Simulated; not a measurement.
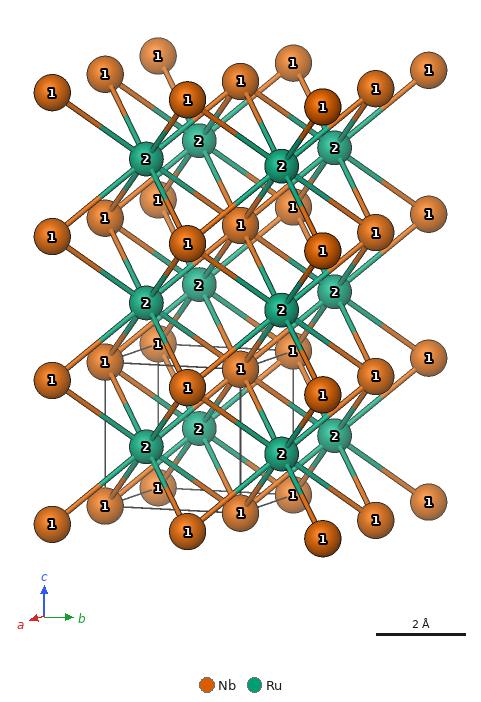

The input geometry (ball-and-stick view of the cell of the calculation, repeated 2 × 2 × 3, seen slightly off an axis; atoms are numbered from 1 in the order of the input). Near neighbours in the crystal (not all of them lie inside the picture): Nb has 8 Ru at 2.85 Å; Ru has 8 Nb at 2.85 Å.

**Single-point calculation, with input and output: NbRu**

- system: NbRu (Pm-3m, 2 atoms in the cell)
- method: DFT, PBEsol, plane waves, PAW, Ueff = 1 eV on Ru d, no spin polarisation

The structure derives from an entry of the Crystallography Open Database. Figures and captions count atoms from 1; the log counts them from 0 in places.

The input:
```yaml
crystal:
  lattice:
    - [3.29251072, 0.0, 0.0]
    - [0.0, 3.29251072, 0.0]
    - [0.0, 0.0, 3.29251072]
  atoms:
    - { symbol: Nb, position: [0.0, 0.0, 0.0] }
    - { symbol: Ru, position: [0.5, 0.5, 0.5] }
basis:
  ecutwfc: 420
kpoints:
  mp_grid: { grid: [14, 14, 14] }
hamiltonian:
  xc: pbesol
  hubbard: { sites: [{ species: Ru, l: d, u_eff: 1.0 }], double_counting: fll }
scf:
  occupations: { method: gaussian, width: 0.1 }
  mixing: { preconditioner: resta }
output:
  forces: true
  eigenvalues: true
  stress: true
```

Launch command:
```bash
dft run input.yaml --threads 1 --pin off --max-ram 1331MiB --backend cpu --events-out ev --progress --plain --runs-dir out
```

Log:
```
Nb: projections on atomic orbitals take those of the free atom [Ar 3d10] 4s2 4p6 4d4 5s1, of charge +0.00 (hamiltonian.pseudopotentials.projection_atoms); the dataset's partial waves leave at most 4.9e-6 of an orbital's norm unspanned inside its sphere
Ru: projections on atomic orbitals take those of the free atom [Ar 3d10] 4s2 4p6 4d7 5s1, of charge +0.00 (hamiltonian.pseudopotentials.projection_atoms); the dataset's partial waves leave at most 8.1e-6 of an orbital's norm unspanned inside its sphere
Engine: dft, x86_64-unknown-linux-gnu
Pseudopotentials: kind: paw
Pseudopotential: Nb, paw, valence charge 13, recommended cutoff 420 eV (normal), Nb.paw
Pseudopotential: Ru, paw, valence charge 16, recommended cutoff 420 eV (normal), Ru.paw
Functional definition: PBEsol
  exchange = pbesol_x
  correlation = pbesol_c
Crystal: 2 atoms, lattice volume = 35.693 Å³
Basis set: ecut = 420 eV, 739 PW (Γ), exchange–correlation on 48×48×48 points (8 copies of the dense FFT grid, shifted against one another)
Bands: 19, of which v1, the nominal top of the filled ones, is band 15 counted from 1 (14 counted from 0)
Symmetry: 48 space group operations
Space group: Pm-3m (ITA 221), of the structure as read, at distance tolerance 3.3e-5 Å
k-points: 120 of 2744
Non-local potential: Nb, projectors of the file, l = 0: 3, l = 1: 2, l = 2: 2, l = 3: 1
Non-local potential: Ru, projectors of the file, l = 0: 3, l = 1: 2, l = 2: 2, l = 3: 1
PAW form: soft (Blöchl's): semilocal exchange-correlation on the pseudo side does not see the compensation charge
PAW frozen core: Nb, regenerated for the run's functional, and the local potential with it (the file was generated under x = pbe(κ = 0.804, μ = 0.2195149727645171), c = pbe(β = 0.06672455060314922))
PAW frozen core: Ru, regenerated for the run's functional, and the local potential with it (the file was generated under x = pbe(κ = 0.804, μ = 0.2195149727645171), c = pbe(β = 0.06672455060314922))
PAW one-centre angular grid: Nb, 590 points (default); XC on 64 Gauss nodes
PAW one-centre angular grid: Ru, 590 points (default); XC on 64 Gauss nodes
Initial density: superposition of atomic densities (chi_scale 0.1, normalization cell, long waves kept (reshape's long-wave potential 0.00 eV rms))
Initial wavefunctions: pseudopotential atomic-orbital guess
Functional: x = pbesol(κ = 0.804, μ = 0.12345679012345678), c = pbesol(β = 0.046)
SCF iter   1: F=—  HF=-10313.162280 eV  |F-HF|=—  |Δ(HF+E_count)|=         —  Δρ=1.71e-1  dr2=1.41e1  ethr=3.10e-3  ⟨swp⟩=4.9  Hψ=9135  notcnv=0
preconditioner: resta → none: no Penn estimate of ε∞ (the spectrum reads as a metal's), so the residual is mixed unfiltered; type scf.mixing.eps_inf to filter at a value of your own  [metal: Δε(μ)=0.014 eV  Ē_g=4.724 eV  σ=0.100 eV  W_gap=0.08  ℏωp=22.4 eV]
SCF iter   2: F=—  HF=-10322.418383 eV  |F-HF|=—  |Δ(HF+E_count)|=    9.26e0  Δρ=3.30e-1  dr2=7.02e1  ethr=3.10e-3  ⟨swp⟩=3.9  Hψ=6961  notcnv=0  defer=36  recentre
SCF iter   3: F=—  HF=-10311.110355 eV  |F-HF|=—  |Δ(HF+E_count)|=    1.13e1  Δρ=5.52e-2  dr2=1.01e0  ethr=3.10e-3  ⟨swp⟩=3.4  Hψ=6033  notcnv=0  defer=41
SCF iter   4: F=—  HF=-10311.052277 eV  |F-HF|=—  |Δ(HF+E_count)|=   5.81e-2  Δρ=5.35e-2  dr2=2.21e0  ethr=3.10e-3  ⟨swp⟩=2.4  Hψ=4633  notcnv=0  defer=9
SCF iter   5: F=—  HF=-10310.910082 eV  |F-HF|=—  |Δ(HF+E_count)|=   1.42e-1  Δρ=3.20e-2  dr2=7.52e-1  ethr=3.10e-3  ⟨swp⟩=2.1  Hψ=3638  notcnv=0  defer=10
SCF iter   6: F=—  HF=-10310.847983 eV  |F-HF|=—  |Δ(HF+E_count)|=   6.21e-2  Δρ=2.94e-3  dr2=3.81e-3  ethr=2.59e-3  ⟨swp⟩=1.7  Hψ=3007  notcnv=0  defer=11
SCF iter   7: F=—  HF=-10310.847990 eV  |F-HF|=—  |Δ(HF+E_count)|=   7.71e-6  Δρ=2.45e-3  dr2=3.69e-3  ethr=1.31e-5  ⟨swp⟩=2.1  Hψ=3061  notcnv=0  defer=11
SCF iter   8: F=—  HF=-10310.847850 eV  |F-HF|=—  |Δ(HF+E_count)|=   1.41e-4  Δρ=1.58e-3  dr2=1.58e-3  ethr=1.27e-5  ⟨swp⟩=1.0  Hψ=2268  notcnv=0  defer=11
SCF iter   9: F=—  HF=-10310.847764 eV  |F-HF|=—  |Δ(HF+E_count)|=   8.59e-5  Δρ=7.60e-4  dr2=3.96e-4  ethr=5.43e-6  ⟨swp⟩=1.0  Hψ=2268  notcnv=0  defer=11
SCF iter  10: F=—  HF=-10310.847735 eV  |F-HF|=—  |Δ(HF+E_count)|=   2.91e-5  Δρ=9.17e-5  dr2=6.17e-6  ethr=1.36e-6  ⟨swp⟩=1.1  Hψ=2279  notcnv=0  defer=11
SCF iter  11: F=—  HF=-10310.847735 eV  |F-HF|=—  |Δ(HF+E_count)|=   5.81e-7  Δρ=3.56e-6  dr2=7.23e-9  ethr=3.45e-10  ⟨swp⟩=3.7  Hψ=8978  notcnv=0
SCF iter  12: F=-10310.847735 eV  HF=-10310.847735 eV  |F-HF|=3.11e-9  |Δ(HF+E_count)|=  2.84e-10  Δρ=2.18e-6  dr2=3.40e-9  ethr=2.49e-11  ⟨swp⟩=2.0  Hψ=6592  notcnv=0
SCF 1 converged in 12 iterations: F = -10310.847735 eV  dr2 = 3.40e-9
  greatest PAW one-centre occupation: 0.999 electrons in one spin orbital (limit 2), on the Ru atom at site 1 (counted from 0), in its partial waves of l = 0
```

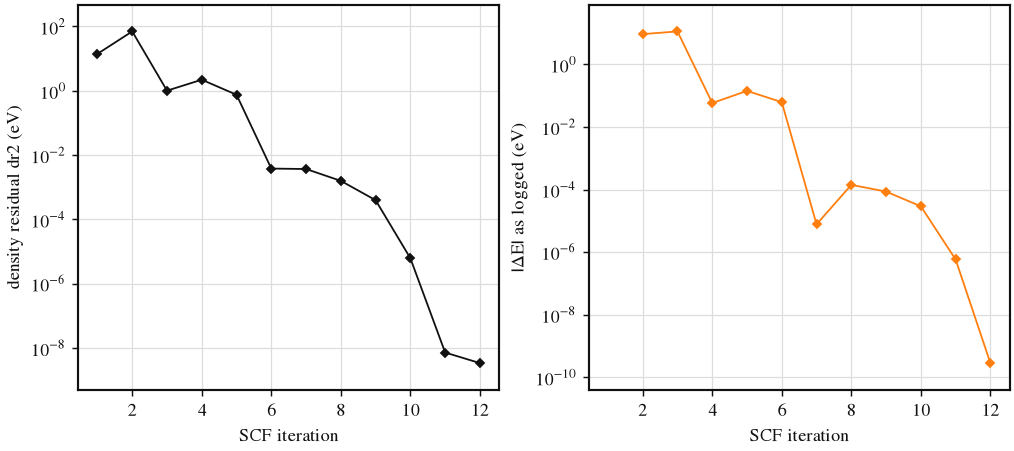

Convergence of the self-consistent field: density residual dr2 and size of the energy change against the SCF iteration. The residual falls unevenly and jumps up by a factor of two or more 2 times on the way down.

```
SCF converged after 12 iterations
Free energy (F): -10310.847735 eV
Harris-Foulkes:  -10310.847735 eV  (|F-HF|=3.11e-9)
Internal energy: -10310.826816 eV  (E = F + TS)
E sigma→0 (E₀):  -10310.837276 eV
Entropy (-TS):   -0.020919 eV (-10.460 meV/atom)
Fermi energy:    17.979013 eV
--- Per-component energies (eV) ---
  E_band       = -219.184951
  E_kinetic    = 900.385902
  E_local      = -2262.904662  (includes V_loc(G=0)·N_el)
  E_nonlocal   = 465.395102
  E_hartree    = 728.534878
  E_xc         = -360.476327
  E_vxc        = -446.521427  (∫ρ·V_xc dr)
  E_hubbard    = 0.952640  (on-site DFT+U / exact-exchange correction)
  E_vhub       = -1.750959  (the Hubbard potential's part of the band-sum identity)
  E_paw        = -6416.784129  (= ΣΔE_a)
  E_vpaw       = -330.859646  (= ΣTr[D̂ρ^β])
  E_aug_tail   = -0.000189  (compensation charges beyond the density's cutoff)
  E_ewald      = -3366.372037
  E_core_change = 0.442005  (= ΣΔE_core)
  E_smearing   = -0.020919  (= −TS)
  E_closure    = -0.000000  (closes the sum)
  Σ components = -10310.847735   (vs F -10310.847735, Δ=0.00e0)
--- Forces (eV/Å), atoms counted from 1 ---
  atom   1  Nb    -0.00000000    -0.00000000    -0.00000000
  atom   2  Ru     0.00000000    -0.00000000    -0.00000000
  max |Σ_I F_I| component: 3.56e-29 eV/Å
--- Stress (GPa, compression-positive) ---
      -26.669713       0.000000       0.000000
        0.000000     -26.669713       0.000000
        0.000000       0.000000     -26.669713
  P = ⅓ Tr σ = -26.6697 GPa (-266.697 kbar)
--- Band table (eV; the first three rows and the last of 120) ---
  k-point 0: bands = ["-54.6552", "-37.6947", "-24.6407", "-24.6407", "-24.6407", "-13.5991", "-13.5991", "-13.5991", "10.9173", "13.0878", "13.0878", "15.9038", "15.9038", "15.9038", "18.7136", "18.7136", "20.8560", "20.8560", "20.8560"]
  k-point 1: bands = ["-54.6550", "-37.6939", "-24.6436", "-24.6402", "-24.6402", "-13.6126", "-13.5988", "-13.5988", "11.0145", "13.1363", "13.1601", "15.8959", "15.8959", "15.9354", "18.6144", "18.7506", "20.6116", "20.6116", "20.7966"]
  k-point 2: bands = ["-54.6545", "-37.6916", "-24.6520", "-24.6390", "-24.6390", "-13.6502", "-13.5980", "-13.5980", "11.2992", "13.2805", "13.3648", "15.8773", "15.8773", "16.0276", "18.3311", "18.8532", "20.0401", "20.0401", "20.6274"]
  k-point 119: bands = ["-54.6433", "-37.6392", "-24.6933", "-24.6933", "-24.6933", "-13.8167", "-13.8167", "-13.8167", "14.7407", "14.7407", "14.7407", "15.4721", "15.4721", "15.4721", "17.8181", "17.8181", "20.8436", "20.8436", "24.3180"]
Occupation matrices written to [file]
```

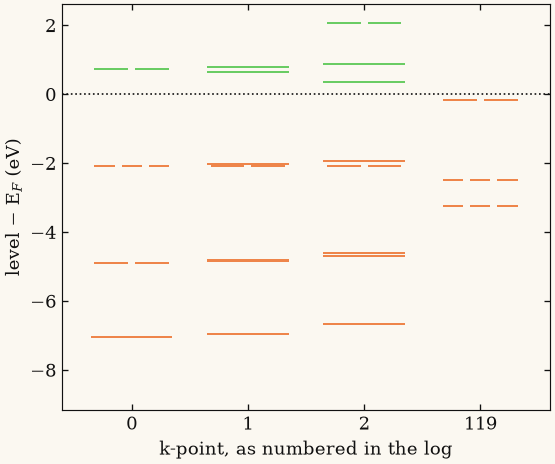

Kohn–Sham levels near the Fermi level (dotted) at the few k-points that the log prints; levels within 0.02 eV of each other stand side by side. The system is metallic on the full mesh.

Results in brief:

- outcome: converged
- space group (tolerance 0.01 Å): Pm-3m (221)
- electrons treated: 29
- free energy: −10310.8477 eV
- Fermi energy: 17.979 eV
- gap on the k-point mesh: none (metallic)
- pressure: −26.67 GPa
- largest force (length of the vector): under 0.001 eV/Å
- hardware: 1 thread of an x86-64 CPU, shared host
- wall time: 5.2 s
- peak memory: 0.46 GiB

Notes:

Settings chosen away from the usual ones: hamiltonian.hubbard set to {"sites": [{"species": "Ru", "l": "d", "u_eff": 1.0}], "double_counting": "fll"}; scf.mixing.preconditioner set to resta. The cell is under a tension of 27 GPa at this level, so it is not at its equilibrium volume.
